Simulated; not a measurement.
## Electron–phonon renormalisation of the gap of YN

Aim: by how much do lattice vibrations shift the gap of YN at 0 K and on heating?

Calculated with an electronic-structure code; DFT PBE, scalar-relativistic, plane waves, PAW; PAW set soft_1.

## (1) Set-up

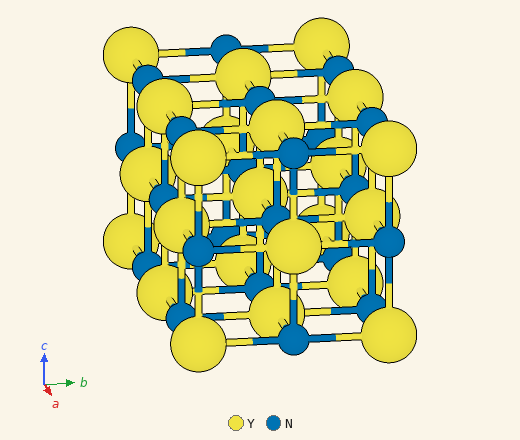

The starting structure, seen slightly off an axis (yttrium yellow, nitrogen blue). 2×1×1 cells are drawn. This picture shows the conventional cell, with its axes. Some periodic images of atoms are drawn too.

## (2) The cell as tabulated

The cell keeps its given size, so that the results do not carry the functional's error in volume. Symmetry or small forces leave the ions in place.

The input, input.yaml:

```yaml
crystal:
  lattice:
    - [0.0, 2.4385, 2.4385]
    - [2.4385, 0.0, 2.4385]
    - [2.4385, 2.4385, 0.0]
  atoms:
    - { symbol: "Y", position: [0.0, 0.0, 0.0] }
    - { symbol: "N", position: [0.5, 0.5, 0.5] }
kpoints:
  mp_grid: { grid: [12, 12, 12] }
hamiltonian:
  xc: pbe
  pseudopotentials: { kind: paw, paw: { folder: soft_1 } }
scf:
  occupations: { method: gaussian, width: 0.01 }
output:
  forces: true
  stress: true
  eigenvalues: true
  populations: true
```

The run is started by

```bash
> dft run input.yaml --threads 4 --pin off --max-ram 10240MiB --backend cpu --events-out ev --progress --plain --runs-dir out
```

Numbers of over 12 decimals in the logs are rounded to 6 here.

Log:

```text
Engine: dft, aarch64-unknown-linux-gnu
Pseudopotentials: kind: paw
Pseudopotential: Y, paw, valence charge 11, recommended cutoff 420 eV (normal), soft_1/Y.paw
Pseudopotential: N, paw, valence charge 5, recommended cutoff 420 eV (normal), soft_1/N.paw
Functional definition: PBE
  parameter kappa = 0.804
  parameter beta = 0.066725
  exchange = pbe_x(kappa = kappa, mu = beta*pi^2/3)
  correlation = pbe_c(beta = beta)
Crystal: 2 atoms, lattice volume = 29.000 Å³
Basis set: ecut = 420 eV, 537 PW (Γ), exchange–correlation on 48×48×48 points (8 copies of the dense FFT grid, shifted against one another)
Bands: 12, of which v1, the nominal top of the filled ones, is band 8 counted from 1 (7 counted from 0)
Symmetry: 48 space group operations
Space group: Fm-3m (ITA 225), of the structure as read, at distance tolerance 3.1e-5 Å
k-points: 72 of 1728
Non-local potential: Y, projectors of the file, l = 0: 3, l = 1: 2, l = 2: 2, l = 3: 1
Non-local potential: N, projectors of the file, l = 0: 2, l = 1: 2, l = 2: 1
PAW form: soft (Blöchl's): semilocal exchange-correlation on the pseudo side does not see the compensation charge
PAW one-centre angular grid: Y, 590 points (default); XC on 64 Gauss nodes
PAW one-centre angular grid: N, 110 points (default); XC on 64 Gauss nodes
Initial density: superposition of atomic densities (chi_scale 0.1, normalization cell, long waves kept (reshape's long-wave potential 0.00 eV rms))
Initial wavefunctions: pseudopotential atomic-orbital guess
Functional: x = pbe(κ = 0.804, μ = 0.219515), c = pbe(β = 0.066725)
SCF iter   1: F=—  HF=-4236.236290 eV  |F-HF|=—  |Δ(HF+E_count)|=         —  Δρ=4.90e-2  dr2=9.58e-1  ethr=3.10e-3  ⟨swp⟩=5.7  Hψ=4541  notcnv=0
preconditioner: auto → none  [insulator: Δε(μ)=0.831 eV  Ē_g=17.224 eV  σ=0.010 eV  W_gap=1.00  n_scr=8 (ndim 8)  ℏωp=25.8 eV  f_vac=0.000  D(μ)=0.00/eV (n_scr^D=0)  ε∞_Penn≈3.2]
SCF iter   2: F=—  HF=-4236.096362 eV  |F-HF|=—  |Δ(HF+E_count)|=   1.40e-1  Δρ=1.97e-2  dr2=1.02e-1  ethr=3.10e-3  ⟨swp⟩=2.1  Hψ=1725  notcnv=0
SCF iter   3: F=—  HF=-4236.098134 eV  |F-HF|=—  |Δ(HF+E_count)|=   1.77e-3  Δρ=3.92e-3  dr2=3.64e-3  ethr=6.35e-4  ⟨swp⟩=2.0  Hψ=1121  notcnv=0
SCF iter   4: F=—  HF=-4236.098593 eV  |F-HF|=—  |Δ(HF+E_count)|=   4.59e-4  Δρ=3.89e-4  dr2=3.60e-5  ethr=2.27e-5  ⟨swp⟩=2.6  Hψ=1333  notcnv=0
SCF iter   5: F=—  HF=-4236.098590 eV  |F-HF|=—  |Δ(HF+E_count)|=   3.06e-6  Δρ=9.56e-5  dr2=2.75e-6  ethr=2.25e-7  ⟨swp⟩=2.6  Hψ=1332  notcnv=0
SCF iter   6: F=—  HF=-4236.098589 eV  |F-HF|=—  |Δ(HF+E_count)|=   2.17e-7  Δρ=4.04e-5  dr2=5.82e-7  ethr=1.72e-8  ⟨swp⟩=1.8  Hψ=1046  notcnv=0
SCF iter   7: F=-4236.098589 eV  HF=-4236.098589 eV  |F-HF|=8.07e-9  |Δ(HF+E_count)|=   1.10e-7  Δρ=5.30e-6  dr2=9.45e-9  ethr=6.25e-10  ⟨swp⟩=3.0  Hψ=3009  notcnv=0
SCF 1 converged in 7 iterations: F = -4236.098589 eV  dr2 = 9.45e-9
  greatest PAW one-centre occupation: 0.993 electrons in one spin orbital (limit 2), on the Y atom at site 0 (counted from 0), in its partial waves of l = 0
SCF converged after 7 iterations
Free energy (F): -4236.098589 eV
Harris-Foulkes:  -4236.098589 eV  (|F-HF|=8.07e-9)
Internal energy: -4236.098589 eV  (E = F + TS)
E sigma→0 (E₀):  -4236.098589 eV
Fermi energy:    12.211566 eV
--- Per-component energies (eV) ---
  E_band       = -47.336153
  E_kinetic    = 446.803780
  E_local      = -576.187797  (includes V_loc(G=0)·N_el)
  E_nonlocal   = 60.469393
  E_hartree    = 181.529076
  E_xc         = -240.710788
  E_vxc        = -284.295916  (∫ρ·V_xc dr)
  E_paw        = -2942.832787  (= ΣΔE_a)
  E_vpaw       = -57.185399  (= ΣTr[D̂ρ^β])
  E_aug_tail   = 0.000834  (compensation charges beyond the density's cutoff)
  E_ewald      = -1165.170300
  E_smearing   = -0.000000  (= −TS)
  E_closure    = 0.000000  (closes the sum)
  Σ components = -4236.098589   (vs F -4236.098589, Δ=0.00e0)
--- Forces (eV/Å), atoms counted from 1 ---
  atom   1  Y     -0.00000000     0.00000000    -0.00000000
  atom   2  N      0.00000000    -0.00000000     0.00000000
  max |Σ_I F_I| component: 1.58e-29 eV/Å
--- Stress (GPa, compression-positive) ---
        2.950724       0.000000       0.000000
       -0.000000       2.950724       0.000000
       -0.000000       0.000000       2.950724
  P = ⅓ Tr σ = 2.9507 GPa (29.507 kbar)
--- Band table (eV; the first three rows and the last of 72) ---
  k-point 0: bands = [... 4 lower, -0.7859, 12.1229, 12.1229, 12.1229, 15.2776, 15.2776, 15.2776, 16.3591]
  k-point 1: bands = [... 4 lower, -0.6623, 11.6695, 11.8756, 11.8756, 15.3360, 15.4520, 15.4520, 16.7712]
  k-point 2: bands = [... 4 lower, -0.3320, 10.7094, 11.3254, 11.3254, 15.4787, 15.9252, 15.9252, 17.7224]
  k-point 71: bands = [... 4 lower, 0.1263, 9.9620, 10.5865, 10.5865, 16.1461, 16.1461, 19.4962, 20.1128]
--- Löwdin populations: 2 sites ---
  site symbol       q [e]
     0      Y     10.2087
     1      N      5.7424
  spilling = 0.003062 (of n_electrons = 16.000000)
```

Run time: 0.48 s. Hardware: 4 threads of Arm Neoverse V2, shared host; peak memory 0.26 GiB; 1.5 s of CPU time.

In the SCF lines HF is the Harris–Foulkes energy and dr2 the Hartree energy of the density residual, in eV; the loop may stop once dr2 is under the threshold and the program's other checks hold. Hψ counts applications of the Hamiltonian.

Numbers from this step:

- free energy: -4236.0986 eV
- pressure: 2.951 GPa
- energy per atom: -2118.0493 eV
- volume per atom: 14.50 Å³/atom
- VBM k: 0, 0, 0
- CBM k: 0, -0.5, -0.5
- gap on the ground-state mesh: 0.1774 eV
- direct gap on the ground-state mesh: 0.5606 eV

The run ends at a pressure of 2.95 GPa.

## (3) Curvature at the band edges

Central differences along 13 directions give the curvature at each extremum. Two step lengths are used, which the caption names.

input.yaml, the sections that differ from step 2:

```yaml
scf:
  occupations: { method: gaussian, width: 0.01 }
  n_extra_bands: 8
output:
  eigenvalues: true
  eigenstates:
    kpoints:
      - [0.0, -0.5, -0.5]
      - [0.0, -0.496895205, -0.496895205]
      - [0.003104795, -0.5, -0.496895205]
      - [0.003104795, -0.496895205, -0.5]
      - [0.002195421, -0.497804579, -0.495609157]
      - [-0.002195421, -0.497804579, -0.5]
      - [0.002195421, -0.495609157, -0.497804579]
      - [-0.002195421, -0.5, -0.497804579]
      [... 151 more points cut here ...]
checkpoint:
  read: start.run
  write: ck
  compress: false
  write_wavefunctions: false
  write_every: 100000
# crystal, kpoints, hamiltonian: as in step 2
```

Log:

```text
Warning: checkpoint.read: basis.xc_grid differs: saved 2, current 1 (points along each axis for each point of the dense box; where the key is left out runs that use forces, runs that use the stress, dielectric runs by a finite field, finite-displacement phonons, runs of phonons.displacement_patterns under a GGA or a meta-GGA, phonons by method: dfpt, dielectric runs by the response, runs on support functions, runs on [...]
[...]
Crystal: 2 atoms, lattice volume = 29.000 Å³
Basis set: ecut = 420 eV, 537 PW (Γ)
Bands: 16, of which v1, the nominal top of the filled ones, is band 8 counted from 1 (7 counted from 0)
Symmetry: 48 space group operations
[...]
k-points: 72 of 1728
[...]
iter 1 solved again at ethr=5.54e-8 eV; its pass at ethr=3.10e-3 eV (dr2=8.86e-6 eV) is discarded
[...]
SCF iter   6: F=-4236.098588 eV  HF=-4236.098588 eV  |F-HF|=1.82e-12  |Δ(HF+E_count)|=  9.09e-13  Δρ=5.52e-10  dr2=2.22e-17  ethr=1.00e-12  ⟨swp⟩=1.0  Hψ=2592  notcnv=0
SCF 1 converged in 6 iterations: F = -4236.098588 eV  dr2 = 2.22e-17
[...]
NSCF: frozen V_eff on 159 k-points
SCF converged after 6 iterations
Free energy (F): -4236.098588 eV
[...]
Internal energy: -4236.098588 eV  (E = F + TS)
E sigma→0 (E₀):  -4236.098588 eV
Fermi energy:    12.211539 eV
[...]
--- Band table (eV; the first three rows and the last of 72) ---
  k-point 0: bands = [... 4 lower, -0.7860, 12.1228, 12.1228, 12.1228, 15.2776, 15.2776, 15.2776, 16.3591, ... 4 higher]
  k-point 1: bands = [... 4 lower, -0.6623, 11.6695, 11.8755, 11.8755, 15.3360, 15.4520, 15.4520, 16.7712, ... 4 higher]
  k-point 2: bands = [... 4 lower, -0.3320, 10.7094, 11.3253, 11.3253, 15.4787, 15.9252, 15.9252, 17.7224, ... 4 higher]
  k-point 71: bands = [... 4 lower, 0.1262, 9.9619, 10.5864, 10.5864, 16.1461, 16.1461, 19.4962, 20.1128, ... 4 higher]
```

Run time: 0.92 s. Hardware: 4 threads; peak memory 0.26 GiB; 3.2 s of CPU time.

This step gave:

```yaml
gap: 0.1775 eV
gap_on_the_ground_state_mesh: 0.1775 eV
direct_gap_on_the_ground_state_mesh: 0.5607 eV
least_direct_gap_at_the_extrema: 0.5607 eV
```

Principal masses from central differences at 0.008 and 0.03 1/Å; none where several bands meet, where no mass tensor could be fitted or where the gap at the point is too small for a parabola. Band extrema:

```csv
band,point,k1,k2,k3,valleys in the zone,degeneracy,E - E_VBM (eV),direct gap there (eV),m1 (m_e),m2 (m_e),m3 (m_e),DOS mass of one valley (m_e),conductivity mass (m_e),non-parabolicity (1/eV)
conduction,X,0,-0.5,-0.5,3,1,0.1775,0.5607,0.103,0.103,1.27,0.238,0.148,1.4
valence,Γ,0,0,0,1,3,0,3.155,-,-,-,-,-,-
valence,X,0,-0.5,-0.5,3,2,-0.3832,0.5607,-,-,-,-,-,-
```

Cartesian directions of the cell. Directional masses, by row:

```csv
band,point,branch from the edge,offset from the edge (eV),m along 100 (m_e),m along 010 (m_e),m along 001 (m_e),m along 110 (m_e),m along 101 (m_e),m along 011 (m_e),m along 111 (m_e)
conduction,X,1,0,1.29,0.103,0.103,0.19,0.19,0.103,0.148
valence,Γ,1,0,1.02,1.02,1.02,1.02,1.02,1.02,0.486
valence,Γ,2,0,1.02,1.02,1.02,0.386,0.386,0.386,0.486
valence,Γ,3,0,0.166,0.166,0.166,0.226,0.226,0.226,0.257
valence,X,1,0,4.14,0.295,0.295,0.55,0.55,0.579,0.812
valence,X,2,0,4.14,0.127,0.127,0.247,0.247,0.105,0.156
```

Band alignment, in eV, zero at the valence-band maximum:

```csv
,energy (eV)
conduction X,0.18
valence Γ,0.00
valence Γ,0.00
valence Γ,0.00
valence X,-0.38
valence X,-0.38
```

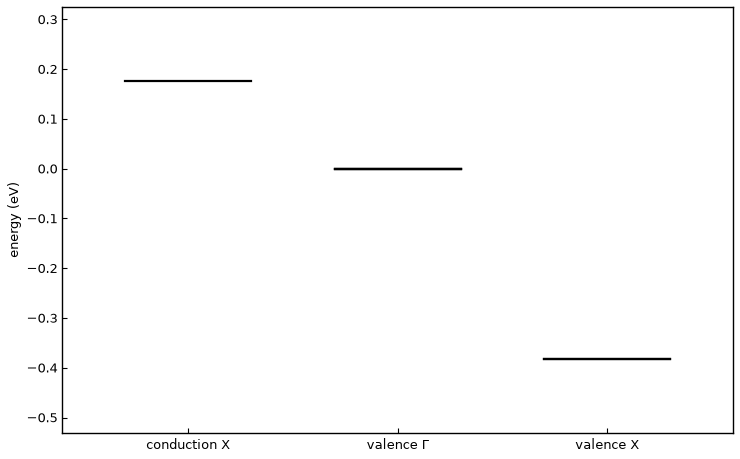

Band alignment.

The refined gap is 0.177 eV, within a few meV of the value on the ground-state mesh. The valence top is threefold here, which spin–orbit coupling would split.

## (4) Linear response at Γ

The response to fields and displacements at Γ gives ε∞, the Born charges and the optical modes.

input.yaml, the sections that differ from step 3:

```yaml
scf:
  occupations: { method: fixed }
output:
  eigenvalues: true
phonons:
  method: dfpt
  dielectric: true
  rigid_motions: translations
# crystal, kpoints, hamiltonian: as in step 3
# checkpoint: removed
```

Log:

```text
[...]
Crystal: 2 atoms, lattice volume = 29.000 Å³
Basis set: ecut = 420 eV, 537 PW (Γ), exchange–correlation on 48×48×48 points (8 copies of the dense FFT grid, shifted against one another)
Bands: 12, of which v1, the nominal top of the filled ones, is band 8 counted from 1 (7 counted from 0)
Symmetry: 48 space group operations
k-points: 163 of 1728 (irreducible under 8 space group operations, time reversal used)
[...]
SCF iter   1: F=—  HF=-4236.236699 eV  |F-HF|=—  |Δ(HF+E_count)|=         —  Δρ=4.89e-2  dr2=9.55e-1  ethr=3.10e-3  ⟨swp⟩=4.0  Hψ=9351  notcnv=0  defer=230
[...]
SCF iter   8: F=-4236.098589 eV  HF=-4236.098589 eV  |F-HF|=3.64e-12  |Δ(HF+E_count)|=  7.11e-10  Δρ=2.31e-7  dr2=5.95e-12  ethr=1.00e-12  ⟨swp⟩=7.1  Hψ=10729  notcnv=0
SCF 1 converged in 8 iterations: F = -4236.098589 eV  dr2 = 5.95e-12
[...]
DFPT response loops at Γ: preconditioner auto → none (the input reference at scf.mixing.eps_inf says where Resta's filter doesn't serve); β = 0.50; Broyden in place of MSR1
── the response to a field inside a basis, on 14×14×14 k-points: an SCF that follows is theirs, and a resumed run solves both again ──
Bands: 9, of which v1, the nominal top of the filled ones, is band 8 counted from 1 (7 counted from 0)
k-points: 280
[...]
Eigensolver: Dense (280 Hₖ)
SCF iter   1: F=—  HF=-4236.098259 eV  |F-HF|=—  |Δ(HF+E_count)|=         —  Δρ=1.38e-4  dr2=1.82e-6  ethr=1.00e-1
[...]
SCF iter   4: F=-4236.098261 eV  HF=-4236.098261 eV  |F-HF|=1.81e-9  |Δ(HF+E_count)|=   9.95e-8  Δρ=4.30e-6  dr2=1.74e-9  ethr=2.94e-9
SCF 1 converged in 4 iterations: F = -4236.098261 eV  dr2 = 1.74e-9
[...]
WARN: field response: ε∞ stands inside a basis, on 14×14×14 points; the force constants stand on the 12×12×12 k-mesh, whose period is 9.76 times the interband length at k = (0.0000, -0.5000, -0.5000), direct gap 0.561 eV, under 14: take them and everything formed from them as unconverged, and compare with a denser kpoints.mp_grid
SCF converged after 8 iterations
Free energy (F): -4236.098589 eV
[...]
Internal energy: -4236.098589 eV  (E = F + TS)
E sigma→0 (E₀):  -4236.098589 eV
Fermi energy:    12.122782 eV
[...]
--- Band table (eV; the first three rows and the last of 163) ---
  k-point 0: bands = [... 4 lower, -0.7860, 12.1228, 12.1228, 12.1228, 15.2776, 15.2776, 15.2776, 16.3591]
  k-point 1: bands = [... 4 lower, -0.6623, 11.6695, 11.8755, 11.8755, 15.3360, 15.4520, 15.4520, 16.7711]
  k-point 2: bands = [... 4 lower, -0.3320, 10.7094, 11.3253, 11.3253, 15.4787, 15.9252, 15.9252, 17.7224]
  k-point 162: bands = [... 4 lower, 0.1262, 9.9619, 10.5864, 10.5864, 16.1461, 16.1461, 19.4962, 20.1128]
--- Phonons (Γ-DFPT): 2 representative perturbations + reference, on 163 of 1728 k-points (Σ response iterations 6) ---
  k mesh reduced under 8 symmetry operations, with k and −k counted as one. Each operation leaves every solved perturbation unchanged. A smaller set is not considered because the run solves the response to a homogeneous field
  ASR residual: 1.427e-4 → 0.000e0 eV/Å²; symmetrization residual: 1.866e-7 eV/Å²
  ASR residual per site (eV/Å²): 7.35e-5 1.43e-4
  Γ frequencies (cm⁻¹): 0.00 0.00 0.00 178.45 178.45 178.45
  ε∞ (high-frequency dielectric tensor):
       13.289186     0.000000     0.000000
        0.000000    13.289186     0.000000
        0.000000     0.000000    13.289186
  ε⁰ (static dielectric tensor: ions relaxed, cell fixed):
      107.159913    -0.000000    -0.000000
       -0.000000   107.159913    -0.000000
       -0.000000    -0.000000   107.159913
  ε⁰ − ε∞ (ionic part):
       93.870728    -0.000000    -0.000000
       -0.000000    93.870728    -0.000000
       -0.000000    -0.000000    93.870728
  softest optical mode at Γ: 178.45 cm⁻¹; the repairs (sum rule, projections) moved no ω² at Γ by more than (1.67 cm⁻¹)²
  Born effective charges Z* (e; rows j = field, columns β = displacement):
    site 0:
         4.61722   -0.00000   -0.00000
        -0.00000    4.61722   -0.00000
        -0.00000    0.00000    4.61722
    site 1:
        -4.61722    0.00000    0.00000
         0.00000   -4.61722    0.00000
         0.00000   -0.00000   -4.61722
  Z* charge neutrality: 6.703e-4 e pre-enforcement
  solved inside a basis spanned on kpoints, on 14×14×14 k-points transformed towards the longest dipole: ε∞ is read to err by 4.3e-2, Z* by 1.8e-2 e (field_mesh: kpoints solves on kpoints); Z* is corrected for what the basis lacks
  optical modes at Γ without the LO–TO term, one row a degenerate level:
      ω (cm⁻¹)  modes    IR ((D/Å)²/amu)
        178.45      3           121.9381
  optical modes at Γ + LO–TO along q̂ = [1.0000, 0.0000, 0.0000]:
      ω (cm⁻¹)  modes    IR ((D/Å)²/amu)
        178.45      2            81.2921
        506.75      1            40.6460
  optical modes at Γ + LO–TO along q̂ = [0.0000, 1.0000, 0.0000]:
      ω (cm⁻¹)  modes    IR ((D/Å)²/amu)
        178.45      2            81.2921
        506.75      1            40.6460
  optical modes at Γ + LO–TO along q̂ = [0.0000, 0.0000, 1.0000]:
      ω (cm⁻¹)  modes    IR ((D/Å)²/amu)
        178.45      2            81.2921
        506.75      1            40.6460
```

Run time: 13 s. Hardware: 4 threads; peak memory 0.54 GiB; 48 s of CPU time.

This step gave:

```yaml
gamma_frequencies: 0, 0, 0, 178.4, 178.4, 178.4 cm⁻¹ (negative: imaginary), no LO-TO term
point_group: m-3m
```

ε∞:

```
13.29  0.00  0.00
 0.00 13.29  0.00
 0.00  0.00 13.29
```

ε₀ (ions relaxed, fixed cell):

```
107.2   0.0   0.0
  0.0 107.2   0.0
  0.0   0.0 107.2
```

Born charge (rows field, columns displacement) (e), principal values of the symmetric part by kind of site:

```csv
atom,atoms with these values,low,middle,high,mean
Y1,1,4.62,4.62,4.62,4.62
N2,1,-4.62,-4.62,-4.62,-4.62
```

In full for Y1:

```
4.62 0.00 0.00
0.00 4.62 0.00
0.00 0.00 4.62
```

Transverse modes. Lines of the infrared spectrum (strongest = 100):

```csv
position (cm⁻¹),label,"IR intensity ((D/A)^2/amu), degenerate modes summed, relative"
178,T1u,100
```

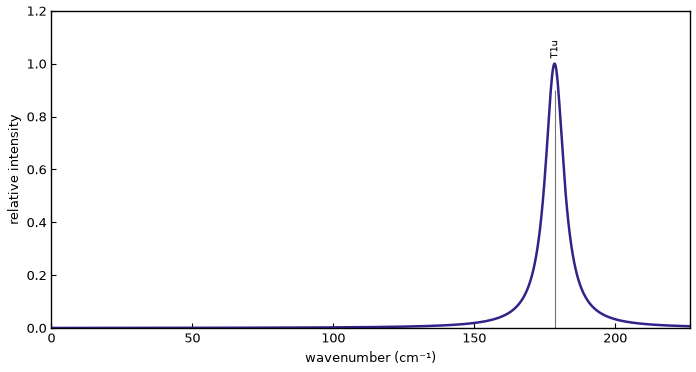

The infrared spectrum, broadened with Lorentzians of width 8 cm⁻¹; bars mark the lines.

No LO-TO term; unit eigenvectors of the mass-weighted matrix. Modes at Γ, with each element's share of the kinetic energy:

```csv
mode,frequency (cm⁻¹),symmetry,Y %,N %
1,0.0,T1u,86,14
2,0.0,T1u,86,14
3,0.0,T1u,86,14
4,178.4,T1u,14,86
5,178.4,T1u,14,86
6,178.4,T1u,14,86
```

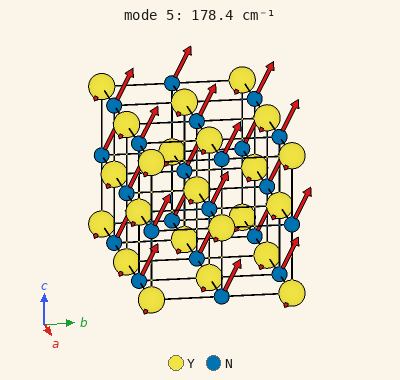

Displacement patterns of mode 5 at Γ; arrows are exaggerated. 2×1×1 conventional cells are drawn. Some periodic images of atoms are drawn too.

The ions raise the dielectric constant from 13.3 to 107, as means over the axes. At Γ itself the modes leave out the LO-TO term; with it the longitudinal polar modes lie above their transverse partners. The program warns that the force constants are not converged on this k-mesh, which bears on the modes and on the static constant.

(Continued in part 2 of 4.)

[Launcher and loader lines and one remark on files are left out of these logs.]

[Logs are printed without paths, hosts, clocks, repeated set-up lines and the standing remarks that a program may print on its own settings, such as how far it seeks lower states.]

[Hosts, paths, dates, database ids (printed as entryN), source tags and the programs' standing remarks are cut or masked in the printed files.]
